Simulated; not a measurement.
# Two runs on C

System: C (4 atoms in the cell).
Method of run A: DFT r2SCAN, scalar-relativistic, plane waves, PAW, no spin polarisation.

The structure derives from an entry of the Crystallography Open Database. Text and figures count atoms from 1; the logs count them from 0 in places.

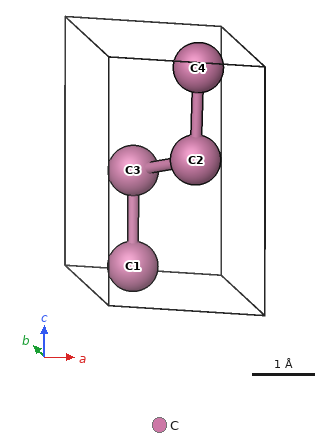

**Figure 1.** The input geometry (ball-and-stick view of the cell of the calculation, seen slightly off an axis; atoms are numbered from 1 in the order of the input).

### The input, run A
```yaml
crystal:
  lattice:
    - [2.5938983573, 0.0238559828, 0.0037013789]
    - [-1.2762892914, 2.1575934881, -0.0014009128]
    - [0.0060443701, 0.000848113, 4.1718725533]
  atoms:
    - { symbol: C, position: [0.3384632155, 0.6568036005, 0.0652142609] }
    - { symbol: C, position: [0.6470984163, 0.3278635359, 0.5589080716] }
    - { symbol: C, position: [0.3480397261, 0.6836447436, 0.4462622597] }
    - { symbol: C, position: [0.6663986421, 0.33168812, 0.9296154078] }
basis:
  ecutwfc: 500
kpoints:
  mp_grid: { grid: [12, 12, 6] }
hamiltonian:
  xc: r2scan
scf:
  occupations: { method: cold, width: 0.1 }
output:
  forces: true
  stress: true
  eigenvalues: true
```

Command:
```bash
dft run input.yaml --threads 1 --pin off --max-ram 2560MiB --backend cpu --events-out ev --progress --plain --runs-dir out
```

Hardware: 1 thread of Intel Xeon @ 2.50GHz (Skylake/Cascade Lake), 189 GiB of memory available, shared host.

### Output, shortened to warnings, some set-up lines, iterations and results (run A)
```
Basis set: ecut = 500 eV, 593 PW (Γ), exchange–correlation on 80×80×128 points (64 copies of the dense FFT grid, shifted against one another)
Symmetry: 1 space group operations
k-points: 436 of 864 (time reversal used)
Initial density: superposition of atomic densities (neutral atoms: chi_scale 0, normalization atom), corrected by the library's trained network
[...]
SCF iter   1: F=—  HF=-1005.674856 eV  |F-HF|=—  |Δ(HF+E_count)|=         —  Δρ=9.50e-3  dr2=6.88e-3  dr2_τ=6.95e-1  ethr=1.77e-3  ⟨swp⟩=5.7  Hψ=30996  notcnv=0
SCF iter   2: F=—  HF=-1005.779451 eV  |F-HF|=—  |Δ(HF+E_count)|=   1.05e-1  S|Δr|=    0.00e0  Δρ=5.66e-3  dr2=2.26e-3  dr2_τ=1.27e-4  ethr=4.30e-5  ⟨swp⟩=2.0  Hψ=13952  …
SCF iter   3: F=—  HF=-1005.779503 eV  |F-HF|=—  |Δ(HF+E_count)|=   5.24e-5  S|Δr|=    0.00e0  Δρ=1.09e-3  dr2=1.57e-4  dr2_τ=2.42e-5  ethr=1.41e-5  ⟨swp⟩=2.2  Hψ=8773  …
SCF iter   4: F=—  HF=-1005.779497 eV  |F-HF|=—  |Δ(HF+E_count)|=   6.29e-6  S|Δr|=    0.00e0  Δρ=2.84e-4  dr2=9.90e-6  dr2_τ=1.39e-6  ethr=9.82e-7  ⟨swp⟩=2.1  Hψ=7548  …
SCF iter   5: F=—  HF=-1005.779498 eV  |F-HF|=—  |Δ(HF+E_count)|=   1.01e-6  S|Δr|=    0.00e0  Δρ=6.99e-5  dr2=3.40e-7  dr2_τ=6.43e-8  ethr=6.19e-8  ⟨swp⟩=2.4  Hψ=8144  …
SCF iter   6: F=—  HF=-1005.779499 eV  |F-HF|=—  |Δ(HF+E_count)|=   5.64e-7  S|Δr|=    0.00e0  Δρ=2.84e-5  dr2=1.89e-7  dr2_τ=2.23e-8  ethr=6.25e-10  ⟨swp⟩=6.5  Hψ=26616  …
SCF iter   7: F=-1005.779499 eV  HF=-1005.779499 eV  |F-HF|=3.74e-9  |Δ(HF+E_count)|=   1.47e-8  S|Δr|=    0.00e0  Δρ=7.95e-6  dr2=5.53e-9  dr2_τ=8.74e-10  ethr=6.25e-10  …
SCF 1 converged in 7 iterations: F = -1005.779499 eV  dr2 = 5.53e-9
SCF converged after 7 iterations
Stability not checked: this state was not tested for a lower state beside it, because cold or Methfessel-Paxton smearing, or corrected tetrahedra, fill the levels in a way that the test cannot read (fill_not_monotonic; see scf.lower_state_search)
Free energy (F): -1005.779499 eV
Harris-Foulkes:  -1005.779499 eV  (|F-HF|=3.74e-9)
Internal energy: -1005.779499 eV  (E = F + TS)
E sigma→0 (E₀):  -1005.779499 eV
Fermi energy:    15.137314 eV
Step filling:    the computed levels leave a gap of 2.9721 eV = 29.7 smearing widths at the electron count; against every level under it full and every level over it empty, smearing changes F+E_penalty+E_count by +3.31e-102 meV and its σ→0 estimate by -5.42e-98 meV
--- Per-component energies (eV) ---
  E_band       = 54.046857
  E_kinetic    = 364.121045
  E_local      = -251.062285  (includes V_loc(G=0)·N_el)
  E_nonlocal   = 104.535795
  E_hartree    = 55.809145
  E_xc         = -190.561843
  E_vxc        = -263.281110  (∫ρ·V_xc dr)
  E_paw        = -402.510340  (= ΣΔE_a)
  E_vpaw       = -25.804360  (= ΣTr[D̂ρ^β])
  E_aug_tail   = 0.000018  (compensation charges beyond the density's cutoff)
  E_vtau       = 13.919304  (kinetic-family band-sum trace: ∫τ·v_τ [+ j·A + Jᵃ·Aᵃ] dr)
  E_ewald      = -686.011939
  E_core_change = -0.099095  (= ΣΔE_core)
  E_smearing   = 0.000000  (= −TS)
  E_closure    = -0.000000  (closes the sum)
  Σ components = -1005.779499   (vs F -1005.779499, Δ=0.00e0)
--- Forces (eV/Å), atoms counted from 1 ---
  atom   1  C     -0.68358585     0.89857327    -0.91646464
  atom   2  C      1.77611267     1.74215122     1.53912108
  atom   3  C     -1.43165689    -2.06190068    -2.57533909
  atom   4  C      0.33912717    -0.57881686     1.95272726
  max |Σ_I F_I| component: 4.46e-5 eV/Å
--- Stress (GPa, compression-positive) ---
      -37.362667      -9.264972      -0.987718
       -9.264972       0.112843       1.850511
       -0.987716       1.850512      -0.202583
  P = ⅓ Tr σ = -12.4841 GPa (-124.841 kbar)
```

For run B the input was changed thus:
```diff
-    - [2.5938983573, 0.0238559828, 0.0037013789]
-    - [-1.2762892914, 2.1575934881, -0.0014009128]
-    - [0.0060443701, 0.000848113, 4.1718725533]
+    - [2.4927939551, 0.041846987, -0.0297744998]
+    - [-1.2101564236, 2.0922113181, -0.012809356]
+    - [-0.0486219068, -0.0522255991, 4.0924191274]
-    - { symbol: C, position: [0.3384632155, 0.6568036005, 0.0652142609] }
-    - { symbol: C, position: [0.6470984163, 0.3278635359, 0.5589080716] }
-    - { symbol: C, position: [0.3480397261, 0.6836447436, 0.4462622597] }
-    - { symbol: C, position: [0.6663986421, 0.33168812, 0.9296154078] }
+    - { symbol: C, position: [0.3278865667, 0.6610927575, 0.0729202479] }
+    - { symbol: C, position: [0.6524587777, 0.329163705, 0.5599827556] }
+    - { symbol: C, position: [0.3583744382, 0.6811091592, 0.4454280302] }
+    - { symbol: C, position: [0.6612802174, 0.3286343784, 0.9216689664] }
```

Predict how the results change.

With the same functional and potentials, run B lies 74.3 meV per atom higher. The gap on the mesh goes from 2.97 to 2.17 eV. The pressure goes from −12.48 to 29.22 GPa. The largest force goes from 3.596 to 4.909 eV/Å. The volume per atom goes from 5.87 to 5.39 Å³. The number of SCF iterations is the same. The plane waves at Γ go from 593 to 555.

### Output, shortened to warnings, some set-up lines, iterations and results (run B)
```
Basis set: ecut = 500 eV, 555 PW (Γ), exchange–correlation on 80×72×120 points (64 copies of the dense FFT grid, shifted against one another)
Symmetry: 1 space group operations
k-points: 436 of 864 (time reversal used)
Initial density: superposition of atomic densities (neutral atoms: chi_scale 0, normalization atom), corrected by the library's trained network
[...]
SCF iter   1: F=—  HF=-1005.364247 eV  |F-HF|=—  |Δ(HF+E_count)|=         —  Δρ=1.15e-2  dr2=1.14e-2  dr2_τ=8.96e-1  ethr=1.77e-3  ⟨swp⟩=6.0  Hψ=32350  notcnv=0
SCF iter   2: F=—  HF=-1005.482200 eV  |F-HF|=—  |Δ(HF+E_count)|=   1.18e-1  S|Δr|=    0.00e0  Δρ=6.45e-3  dr2=2.90e-3  dr2_τ=1.64e-4  ethr=7.11e-5  ⟨swp⟩=2.0  Hψ=13952  …
SCF iter   3: F=—  HF=-1005.482219 eV  |F-HF|=—  |Δ(HF+E_count)|=   1.83e-5  S|Δr|=    0.00e0  Δρ=8.46e-4  dr2=1.83e-4  dr2_τ=2.87e-5  ethr=1.81e-5  ⟨swp⟩=2.9  Hψ=9067  …
SCF iter   4: F=—  HF=-1005.482188 eV  |F-HF|=—  |Δ(HF+E_count)|=   3.04e-5  S|Δr|=    0.00e0  Δρ=3.78e-4  dr2=4.18e-5  dr2_τ=4.74e-6  ethr=1.14e-6  ⟨swp⟩=2.3  Hψ=8152  …
SCF iter   5: F=—  HF=-1005.482178 eV  |F-HF|=—  |Δ(HF+E_count)|=   1.07e-5  S|Δr|=    0.00e0  Δρ=1.07e-4  dr2=1.22e-6  dr2_τ=1.42e-7  ethr=2.61e-7  ⟨swp⟩=2.1  Hψ=7266  …
SCF iter   6: F=—  HF=-1005.482178 eV  |F-HF|=—  |Δ(HF+E_count)|=   4.51e-7  S|Δr|=    0.00e0  Δρ=4.38e-5  dr2=1.40e-7  dr2_τ=2.15e-8  ethr=7.62e-9  ⟨swp⟩=2.2  Hψ=7987  …
SCF iter   7: F=-1005.482178 eV  HF=-1005.482178 eV  |F-HF|=4.48e-9  |Δ(HF+E_count)|=   1.46e-7  S|Δr|=    0.00e0  Δρ=8.29e-6  dr2=3.74e-9  dr2_τ=5.79e-10  ethr=6.25e-10  …
SCF 1 converged in 7 iterations: F = -1005.482178 eV  dr2 = 3.74e-9
SCF converged after 7 iterations
Stability not checked: this state was not tested for a lower state beside it, because cold or Methfessel-Paxton smearing, or corrected tetrahedra, fill the levels in a way that the test cannot read (fill_not_monotonic; see scf.lower_state_search)
Free energy (F): -1005.482178 eV
Harris-Foulkes:  -1005.482178 eV  (|F-HF|=4.48e-9)
Internal energy: -1005.482178 eV  (E = F + TS)
E sigma→0 (E₀):  -1005.482178 eV
Fermi energy:    16.525226 eV
Step filling:    the computed levels leave a gap of 2.1695 eV = 21.7 smearing widths at the electron count; against every level under it full and every level over it empty, smearing changes F+E_penalty+E_count by +3.80e-56 meV and its σ→0 estimate by -4.84e-53 meV
--- Per-component energies (eV) ---
  E_band       = 70.283067
  E_kinetic    = 376.435853
  E_local      = -239.317463  (includes V_loc(G=0)·N_el)
  E_nonlocal   = 106.872817
  E_hartree    = 53.587981
  E_xc         = -193.749889
  E_vxc        = -267.887856  (∫ρ·V_xc dr)
  E_paw        = -403.577508  (= ΣΔE_a)
  E_vpaw       = -27.143676  (= ΣTr[D̂ρ^β])
  E_aug_tail   = 0.000019  (compensation charges beyond the density's cutoff)
  E_vtau       = 14.147212  (kinetic-family band-sum trace: ∫τ·v_τ [+ j·A + Jᵃ·Aᵃ] dr)
  E_ewald      = -705.634893
  E_core_change = -0.099095  (= ΣΔE_core)
  E_smearing   = 0.000000  (= −TS)
  E_closure    = -0.000000  (closes the sum)
  Σ components = -1005.482178   (vs F -1005.482178, Δ=0.00e0)
--- Forces (eV/Å), atoms counted from 1 ---
  atom   1  C      0.32942908     0.36028126    -3.47027726
  atom   2  C      2.75790625     1.54527625     1.33355591
  atom   3  C     -2.95173704    -1.83425486    -2.76999266
  atom   4  C     -0.13559072    -0.07131566     4.90671167
  max |Σ_I F_I| component: 1.30e-5 eV/Å
--- Stress (GPa, compression-positive) ---
       13.298162     -23.873780      15.056830
      -23.873780      43.859261      14.881482
       15.056836      14.881487      30.498389
  P = ⅓ Tr σ = 29.2186 GPa (292.186 kbar)
```

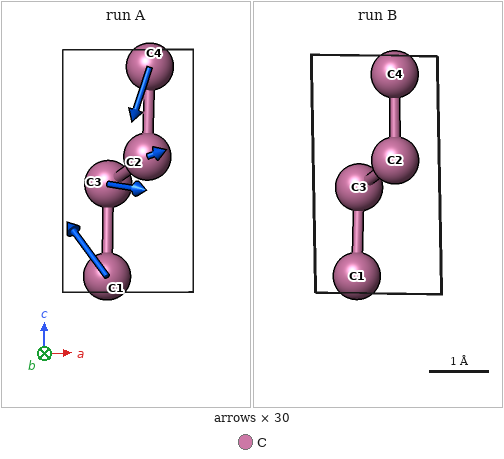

**Figure 2.** The two input geometries at one scale (ball-and-stick view of the cell of the calculation, along the b axis). The blue arrows on the first give the shifts of the atoms relative to the cell, with their mean removed, magnified 30 times. The atom that moves furthest relative to the cell is C1 (0.046 Å). (The mean shift of all atoms is removed.) Cell: a 2.594 → 2.493 Å (−3.9 %), b 2.507 → 2.417 Å (−3.6 %), c 4.172 → 4.093 Å (−1.9 %), α 90.1° → 90.6°, β 89.8° → 91.4°, γ 120.1° → 119.1°. Volume −8.2 %. Among the contacts that change: C2–C3 1.521 → 1.442 Å, C2–C4 1.547 → 1.480 Å, C1–C3 1.591 → 1.524 Å, C1–C4 1.614 → 1.560 Å.

### The two runs side by side

```csv
quantity,run A,run B
outcome,converged,converged
free energy per atom (eV),−251.4449,−251.3705
gap on the mesh (eV),2.97,2.17
pressure (GPa),−12.48,29.22
volume per atom (Å³),5.87,5.39
largest force (eV/Å),3.596,4.909
SCF iterations,7,7
irreducible k-points,436,436
plane waves at Γ,593,555
wall time (shared host),66 s,55 s
```
